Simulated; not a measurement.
Run report: CH$_{5}$ClO$_{2}$Si, molecular dynamics (part 1 of 3)

CH$_{5}$ClO$_{2}$Si, computed with RKS BLYP-d4/def2-SVP.

The geometry comes from this level: PBE0-D4/def2-TZVP. Figures and captions count atoms from 1; the log counts them from 0 in places.

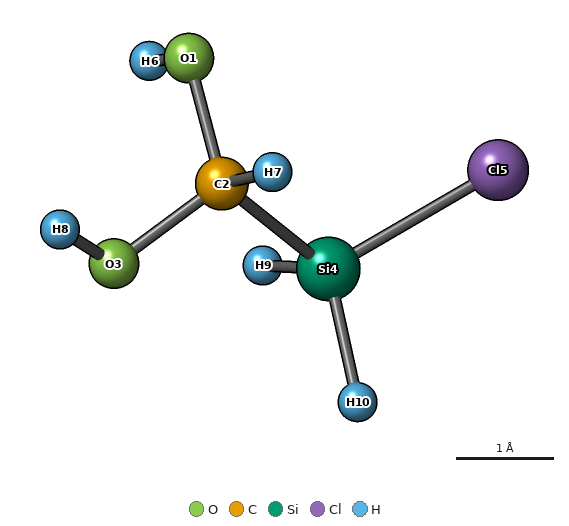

Fig. 1: The starting structure (ball-and-stick view, seen at a tilt; atoms are numbered from 1 in the order of the input). Bond lengths as drawn: Cl–Si 2.05 Å, C–H 1.10 Å, C–O 1.40 to 1.41 Å, C–Si 1.91 Å, H–O 0.96 Å and H–Si 1.48 Å.

**Results in brief**

- outcome: finished
- mean temperature over the second half: 347 K
- trajectory: 50 steps, 50 fs
- ensemble: nvt_langevin
- temperature in the input: 700 K
- time step: 1 fs
- potential energy (last step): −25601.5195 eV
- mean-field energy (last step): −25601.0374 eV
- dispersion energy (last step): −0.4821 eV
- SCF solution under orbital rotations (last step): stable
- largest force (length of the vector) (last step): 2.691 eV/Å
- dipole moment (last step): 1.35 D
- hardware: 4 threads of Arm Neoverse V2, 23 GiB of memory available, shared host
- wall time: 47 s (CPU time 2.9 min)
- peak memory: 0.14 GiB

So short a trajectory is not equilibrated. The logged temperature at the start can lie below the typed one, since it is counted over all degrees of freedom. The temperature stays far from the 700 K of the thermostat over the second half: the run isn't equilibrated.

**Input**
```yaml
crystal:
  periodic: [false, false, false]
  atoms:
    - {symbol: O, position_ang: [-0.228909, -0.990367, 1.334924]}
    - {symbol: C, position_ang: [0.496665, -0.360530, 0.313219]}
    - {symbol: O, position_ang: [0.827620, -1.240615, -0.731034]}
    - {symbol: Si, position_ang: [-0.455006, 1.057538, -0.532387]}
    - {symbol: Cl, position_ang: [-0.852392, 2.510006, 0.862639]}
    - {symbol: H, position_ang: [-1.068390, -1.293748, 0.972945]}
    - {symbol: H, position_ang: [1.395037, 0.021839, 0.813502]}
    - {symbol: H, position_ang: [1.387273, -1.940555, -0.376813]}
    - {symbol: H, position_ang: [-1.747882, 0.518592, -1.024097]}
    - {symbol: H, position_ang: [0.329185, 1.666741, -1.629799]}
basis:
  gaussian: {orbitals: def2-SVP}
hamiltonian: {xc: {name: BLYP}, dispersion: d4}
md: {timestep: 1 fs, n_steps: 50, ensemble: nvt_langevin, temperature: 700, initial_velocities: maxwell_boltzmann, friction: 0.01, seed: 475}
```

Launch command:
```bash
dft run in.yaml --threads 4 --pin off --events-out ev --progress --plain --max-ram 10444MiB
```

**What the program printed**
```
Functional definition: BLYP
  name "BLYP"
  cite "Becke, Phys. Rev. A 38, 3098 (1988) doi:10.1103/PhysRevA.38.3098"
  cite "Lee, Yang & Parr, Phys. Rev. B 37, 785 (1988) doi:10.1103/PhysRevB.37.785"
  parameter beta = 0.0042
  parameter a = 0.04918
  parameter b = 0.132
  parameter c = 0.2533
  parameter d = 0.349
  exchange = b88_x(beta = beta)
  correlation = lyp_c(a = a, b = b, c = c, d = d)
1125 factors; their error is unknown
mean field evaluation 1: about -25594.0568 eV, gradient 6.2e1 eV
mean field evaluation 2: about -25574.3215 eV, gradient 1.2e2 eV
mean field evaluation 4: about -25601.4129 eV, gradient 8.4e0 eV
mean field evaluation 8: about -25601.5451 eV, gradient 2.0e-1 eV
mean field evaluation 16: about -25601.4748 eV, gradient 2.7e-4 eV
mean field -25601.47475234 eV, -940.8368438457 hartree, gradient 2.3e-5 eV, S^2 0.000000; 0 other end points of the search recorded, 0 dependent functions left out
the calculation of the forces begins
reference -25601.47508461 eV, -940.8368560564 hartree; 29, 29 occupied and 74, 74 virtual orbitals, 1125 factors
md step     0: t =     0.00 fs  T =   630.0 K  F+E_penalty+E_count = -25601.95849344 eV  E_kin = 0.814338 eV  (28 SCF iters)
these checks for a lower state are left out or cut short: starts, cluster_reference, orbital_swaps, neighbouring_geometries, increment
1125 factors; their error is unknown
mean field -25601.46958959 eV, -940.8366541182 hartree, gradient 1.8e-5 eV, S^2 0.000000; 0 other end points of the search recorded, 0 dependent functions left out
the calculation of the forces begins
reference -25601.46992187 eV, -940.8366663293 hartree; 29, 29 occupied and 74, 74 virtual orbitals, 1125 factors
md step     1: t =     1.00 fs  T =   642.7 K  F+E_penalty+E_count = -25601.95180965 eV  E_kin = 0.830714 eV  (30 SCF iters, 3 dispersion substeps)
[... from here on the SCF iterations and repeated set-up lines of each step are left out, up to the last step ...]
md step     2: t =     2.00 fs  T =   573.2 K  F+E_penalty+E_count = -25601.88583968 eV  E_kin = 0.740917 eV  (30 SCF iters, 3 dispersion substeps)
md step     3: t =     3.00 fs  T =   474.8 K  F+E_penalty+E_count = -25601.79441834 eV  E_kin = 0.613740 eV  (30 SCF iters, 3 dispersion substeps)
md step     4: t =     4.00 fs  T =   418.1 K  F+E_penalty+E_count = -25601.71508792 eV  E_kin = 0.540408 eV  (30 SCF iters, 3 dispersion substeps)
md step     5: t =     5.00 fs  T =   393.4 K  F+E_penalty+E_count = -25601.67314437 eV  E_kin = 0.508448 eV  (30 SCF iters, 3 dispersion substeps)
md step     6: t =     6.00 fs  T =   348.7 K  F+E_penalty+E_count = -25601.66061501 eV  E_kin = 0.450751 eV  (30 SCF iters, 3 dispersion substeps)
md step     7: t =     7.00 fs  T =   351.4 K  F+E_penalty+E_count = -25601.65623907 eV  E_kin = 0.454248 eV  (30 SCF iters, 3 dispersion substeps)
md step     8: t =     8.00 fs  T =   384.5 K  F+E_penalty+E_count = -25601.65102422 eV  E_kin = 0.497047 eV  (30 SCF iters, 3 dispersion substeps)
md step     9: t =     9.00 fs  T =   366.4 K  F+E_penalty+E_count = -25601.64455560 eV  E_kin = 0.473623 eV  (30 SCF iters, 3 dispersion substeps)
md step    10: t =    10.00 fs  T =   403.0 K  F+E_penalty+E_count = -25601.66414191 eV  E_kin = 0.520888 eV  (30 SCF iters, 3 dispersion substeps)
md step    11: t =    11.00 fs  T =   421.6 K  F+E_penalty+E_count = -25601.70678503 eV  E_kin = 0.544947 eV  (30 SCF iters, 3 dispersion substeps)
md step    12: t =    12.00 fs  T =   438.6 K  F+E_penalty+E_count = -25601.74317253 eV  E_kin = 0.566968 eV  (30 SCF iters, 3 dispersion substeps)
md step    13: t =    13.00 fs  T =   429.8 K  F+E_penalty+E_count = -25601.72842992 eV  E_kin = 0.555620 eV  (29 SCF iters, 3 dispersion substeps)
md step    14: t =    14.00 fs  T =   375.3 K  F+E_penalty+E_count = -25601.69124588 eV  E_kin = 0.485101 eV  (29 SCF iters, 3 dispersion substeps)
md step    15: t =    15.00 fs  T =   373.6 K  F+E_penalty+E_count = -25601.67591616 eV  E_kin = 0.482900 eV  (30 SCF iters, 3 dispersion substeps)
md step    16: t =    16.00 fs  T =   363.0 K  F+E_penalty+E_count = -25601.68427875 eV  E_kin = 0.469205 eV  (30 SCF iters, 3 dispersion substeps)
md step    17: t =    17.00 fs  T =   359.1 K  F+E_penalty+E_count = -25601.68127960 eV  E_kin = 0.464118 eV  (30 SCF iters, 3 dispersion substeps)
md step    18: t =    18.00 fs  T =   367.0 K  F+E_penalty+E_count = -25601.64754782 eV  E_kin = 0.474329 eV  (29 SCF iters, 3 dispersion substeps)
md step    19: t =    19.00 fs  T =   350.0 K  F+E_penalty+E_count = -25601.63028021 eV  E_kin = 0.452384 eV  (30 SCF iters, 3 dispersion substeps)
md step    20: t =    20.00 fs  T =   362.4 K  F+E_penalty+E_count = -25601.64924791 eV  E_kin = 0.468493 eV  (30 SCF iters, 3 dispersion substeps)
md step    21: t =    21.00 fs  T =   353.9 K  F+E_penalty+E_count = -25601.66454055 eV  E_kin = 0.457514 eV  (30 SCF iters, 3 dispersion substeps)
md step    22: t =    22.00 fs  T =   369.8 K  F+E_penalty+E_count = -25601.67592892 eV  E_kin = 0.478039 eV  (30 SCF iters, 3 dispersion substeps)
md step    23: t =    23.00 fs  T =   402.7 K  F+E_penalty+E_count = -25601.70408364 eV  E_kin = 0.520501 eV  (30 SCF iters, 3 dispersion substeps)
md step    24: t =    24.00 fs  T =   418.8 K  F+E_penalty+E_count = -25601.74663711 eV  E_kin = 0.541296 eV  (30 SCF iters, 3 dispersion substeps)
md step    25: t =    25.00 fs  T =   438.1 K  F+E_penalty+E_count = -25601.76860023 eV  E_kin = 0.566260 eV  (30 SCF iters, 3 dispersion substeps)
md step    26: t =    26.00 fs  T =   372.7 K  F+E_penalty+E_count = -25601.72457660 eV  E_kin = 0.481804 eV  (30 SCF iters, 3 dispersion substeps)
md step    27: t =    27.00 fs  T =   269.7 K  F+E_penalty+E_count = -25601.62333260 eV  E_kin = 0.348559 eV  (30 SCF iters, 3 dispersion substeps)
md step    28: t =    28.00 fs  T =   212.1 K  F+E_penalty+E_count = -25601.59197917 eV  E_kin = 0.274191 eV  (30 SCF iters, 3 dispersion substeps)
md step    29: t =    29.00 fs  T =   335.7 K  F+E_penalty+E_count = -25601.68463435 eV  E_kin = 0.433979 eV  (30 SCF iters, 3 dispersion substeps)
md step    30: t =    30.00 fs  T =   373.5 K  F+E_penalty+E_count = -25601.74262934 eV  E_kin = 0.482804 eV  (30 SCF iters, 3 dispersion substeps)
md step    31: t =    31.00 fs  T =   312.7 K  F+E_penalty+E_count = -25601.68571127 eV  E_kin = 0.404233 eV  (30 SCF iters, 3 dispersion substeps)
md step    32: t =    32.00 fs  T =   273.7 K  F+E_penalty+E_count = -25601.60337292 eV  E_kin = 0.353768 eV  (30 SCF iters, 3 dispersion substeps)
md step    33: t =    33.00 fs  T =   305.0 K  F+E_penalty+E_count = -25601.61002670 eV  E_kin = 0.394250 eV  (30 SCF iters, 3 dispersion substeps)
md step    34: t =    34.00 fs  T =   355.6 K  F+E_penalty+E_count = -25601.69878291 eV  E_kin = 0.459646 eV  (30 SCF iters, 3 dispersion substeps)
md step    35: t =    35.00 fs  T =   431.3 K  F+E_penalty+E_count = -25601.76170152 eV  E_kin = 0.557451 eV  (30 SCF iters, 3 dispersion substeps)
md step    36: t =    36.00 fs  T =   379.1 K  F+E_penalty+E_count = -25601.70988651 eV  E_kin = 0.489979 eV  (30 SCF iters, 3 dispersion substeps)
md step    37: t =    37.00 fs  T =   298.5 K  F+E_penalty+E_count = -25601.65206602 eV  E_kin = 0.385870 eV  (30 SCF iters, 3 dispersion substeps)
md step    38: t =    38.00 fs  T =   359.3 K  F+E_penalty+E_count = -25601.70977103 eV  E_kin = 0.464491 eV  (29 SCF iters, 3 dispersion substeps)
md step    39: t =    39.00 fs  T =   425.6 K  F+E_penalty+E_count = -25601.74171013 eV  E_kin = 0.550148 eV  (30 SCF iters, 3 dispersion substeps)
md step    40: t =    40.00 fs  T =   356.9 K  F+E_penalty+E_count = -25601.68259569 eV  E_kin = 0.461336 eV  (30 SCF iters, 3 dispersion substeps)
md step    41: t =    41.00 fs  T =   294.1 K  F+E_penalty+E_count = -25601.64618117 eV  E_kin = 0.380191 eV  (30 SCF iters, 3 dispersion substeps)
md step    42: t =    42.00 fs  T =   374.7 K  F+E_penalty+E_count = -25601.68827155 eV  E_kin = 0.484329 eV  (30 SCF iters, 3 dispersion substeps)
md step    43: t =    43.00 fs  T =   390.6 K  F+E_penalty+E_count = -25601.73257374 eV  E_kin = 0.504951 eV  (30 SCF iters, 3 dispersion substeps)
md step    44: t =    44.00 fs  T =   413.6 K  F+E_penalty+E_count = -25601.71609224 eV  E_kin = 0.534580 eV  (30 SCF iters, 3 dispersion substeps)
md step    45: t =    45.00 fs  T =   369.8 K  F+E_penalty+E_count = -25601.64934252 eV  E_kin = 0.477996 eV  (30 SCF iters, 3 dispersion substeps)
md step    46: t =    46.00 fs  T =   352.9 K  F+E_penalty+E_count = -25601.65644822 eV  E_kin = 0.456116 eV  (30 SCF iters, 3 dispersion substeps)
md step    47: t =    47.00 fs  T =   405.8 K  F+E_penalty+E_count = -25601.69446112 eV  E_kin = 0.524537 eV  (30 SCF iters, 3 dispersion substeps)
md step    48: t =    48.00 fs  T =   360.6 K  F+E_penalty+E_count = -25601.63441778 eV  E_kin = 0.466142 eV  (30 SCF iters, 3 dispersion substeps)
md step    49: t =    49.00 fs  T =   292.4 K  F+E_penalty+E_count = -25601.54189653 eV  E_kin = 0.377958 eV  (30 SCF iters, 3 dispersion substeps)
these checks for a lower state are left out or cut short: starts, cluster_reference, orbital_swaps, neighbouring_geometries, increment
1125 factors; their error is unknown
mean field -25601.03709428 eV, -940.8207602086 hartree, gradient 2.0e-5 eV, S^2 0.000000; 0 other end points of the search recorded, 0 dependent functions left out
the calculation of the forces begins
reference -25601.03743693 eV, -940.8207728008 hartree; 29, 29 occupied and 74, 74 virtual orbitals, 1125 factors
1125 factors; their error is unknown
mean field evaluation 416: about -25601.1095 eV, gradient 4.2e-2 eV
mean field -25601.03709428 eV, -940.8207602086 hartree, gradient 2.0e-5 eV, S^2 0.000000; 1 other end points of the search recorded, 0 dependent functions left out
the calculation of the forces begins
reference -25601.03743693 eV, -940.8207728008 hartree; 29, 29 occupied and 74, 74 virtual orbitals, 1125 factors
md step    50: t =    50.00 fs  T =   270.5 K  F+E_penalty+E_count = -25601.51918056 eV  E_kin = 0.349646 eV  (29 SCF iters, 3 dispersion substeps)
```

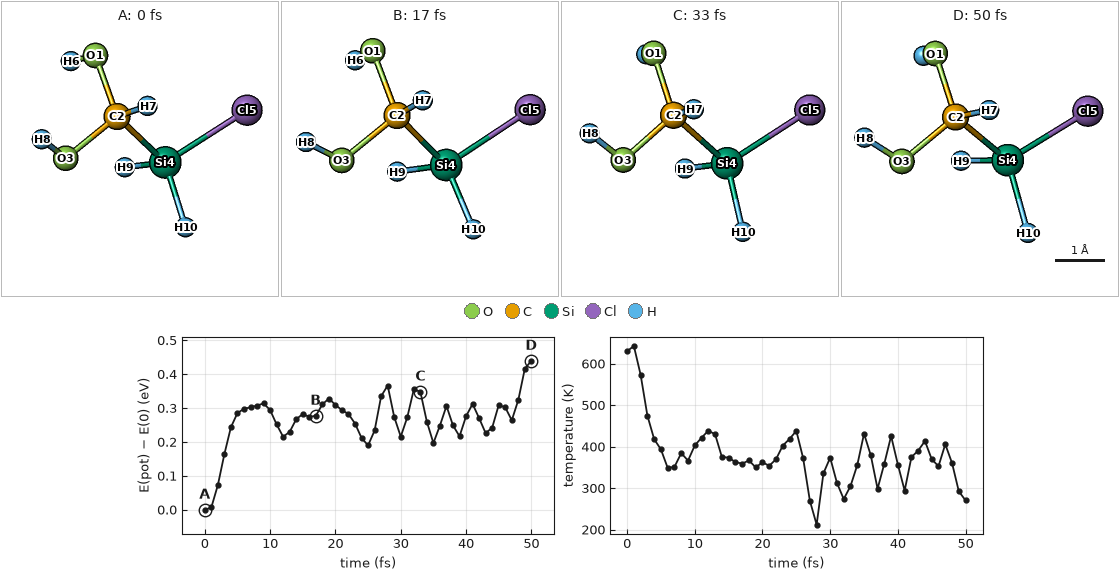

Fig. 2: Frames of the molecular dynamics (ball-and-stick, seen at an oblique angle) above the curves, on which the letters mark them. The trajectory kept here has 51 frames over 50 fs. The temperature starts at 630 K, ranges from 212 to 643 K and averages 347 K over the second half. The potential energy ends 0.439 eV above its first value. After an unweighted best fit of the last frame on the first, the root-mean-square displacement is 0.19 Å, and H8 has moved furthest (0.34 Å).

```
Total energy: -25601.51952321 eV, -940.8384891446 hartree
Atom 0 at     0.023991    -1.040319     1.342779 Å, force    -1.010425     0.447160    -0.747778 eV/Å
Atom 1 at     0.610493    -0.390943     0.183418 Å, force     1.078134     0.018194     0.538247 eV/Å
Atom 2 at     0.643169    -1.241957    -0.988909 Å, force     0.253004    -0.364716     0.854594 eV/Å
Atom 3 at    -0.432678     1.083604    -0.391105 Å, force    -1.509719    -0.330521    -2.202680 eV/Å
Atom 4 at    -0.836986     2.510898     1.016038 Å, force     0.149602     0.588739     0.726487 eV/Å
Atom 5 at    -1.002909    -1.083320     1.242003 Å, force     2.004038     0.136588    -0.119193 eV/Å
Atom 6 at     1.673989     0.063488     0.491669 Å, force    -1.434571    -1.411552    -0.162586 eV/Å
Atom 7 at     0.899508    -2.176211    -0.717789 Å, force    -0.147120     1.121446    -0.040173 eV/Å
Atom 8 at    -1.811688     0.384981    -0.640375 Å, force     0.721390     0.408818     0.044259 eV/Å
Atom 9 at     0.004789     1.803802    -1.735778 Å, force    -0.104332    -0.614154     1.108823 eV/Å
Dipole moment:     0.050164    -0.276247    -0.018230 e Å
```

**Trajectory as extended XYZ (Å, eV, eV/Å), 44 of the 51 frames kept, from step=0 to step=50**
```
10
Properties=species:S:1:pos:R:3:forces:R:3 step=0 time_fs=0.0 energy=-25601.95849 temperature=630.0
O    -0.2289   -0.9904    1.3349    0.2735   0.0124   0.9608
C     0.4967   -0.3605    0.3132   -0.0564   0.0192  -0.1342
O     0.8276   -1.2406   -0.7310   -0.3048   0.1832  -0.9373
Si   -0.4550    1.0575   -0.5324    0.0649  -0.2023  -0.3509
Cl   -0.8524    2.5100    0.8626   -0.1655   0.5677   0.5501
H    -1.0684   -1.2937    0.9729   -0.6734  -0.2515  -0.3384
H     1.3950    0.0218    0.8135    0.4788   0.2787   0.3032
H     1.3873   -1.9406   -0.3768    0.4514  -0.5636   0.3001
H    -1.7479    0.5186   -1.0241   -0.2009  -0.1328  -0.1127
H     0.3292    1.6667   -1.6298    0.1325   0.0889  -0.2408
10
Properties=species:S:1:pos:R:3:forces:R:3 step=1 time_fs=1.0 energy=-25601.95181 temperature=642.7
O    -0.2247   -0.9970    1.3423    1.1868   0.3965   1.0347
C     0.4997   -0.3622    0.3133    0.5985   0.3032   0.1014
O     0.8210   -1.2444   -0.7420    0.0256  -0.1965  -0.2938
Si   -0.4533    1.0567   -0.5339   -0.0688  -0.0518  -0.3835
Cl   -0.8553    2.5146    0.8649   -0.1611   0.4442   0.4659
H    -1.0607   -1.2968    1.0020   -1.2207  -0.4069  -0.6360
H     1.4522    0.0221    0.7963   -0.5719  -0.0932  -0.0130
H     1.3771   -1.9332   -0.3324    0.1415  -0.2981  -0.1348
H    -1.7408    0.5210   -1.0623   -0.1251  -0.1230   0.0170
H     0.2995    1.6914   -1.6432    0.1952   0.0258  -0.1580
10
Properties=species:S:1:pos:R:3:forces:R:3 step=2 time_fs=2.0 energy=-25601.88584 temperature=573.2
O    -0.2199   -1.0045    1.3500    1.4419   0.5509   0.8587
C     0.5036   -0.3617    0.3150    0.9483   0.3962   0.1119
O     0.8142   -1.2479   -0.7535    0.4997  -0.6935   0.5460
Si   -0.4526    1.0559   -0.5358   -0.1287   0.1101  -0.4512
Cl   -0.8587    2.5195    0.8667   -0.1598   0.3293   0.3798
H    -1.0634   -1.3067    1.0260   -1.1155  -0.3275  -0.6708
H     1.5028    0.0228    0.7787   -1.3209  -0.3342  -0.1487
H     1.3670   -1.9321   -0.2870   -0.3099   0.1410  -0.7316
H    -1.7326    0.5200   -1.0981   -0.0693  -0.1153   0.1360
H     0.2751    1.7137   -1.6581    0.2142  -0.0570  -0.0300
```
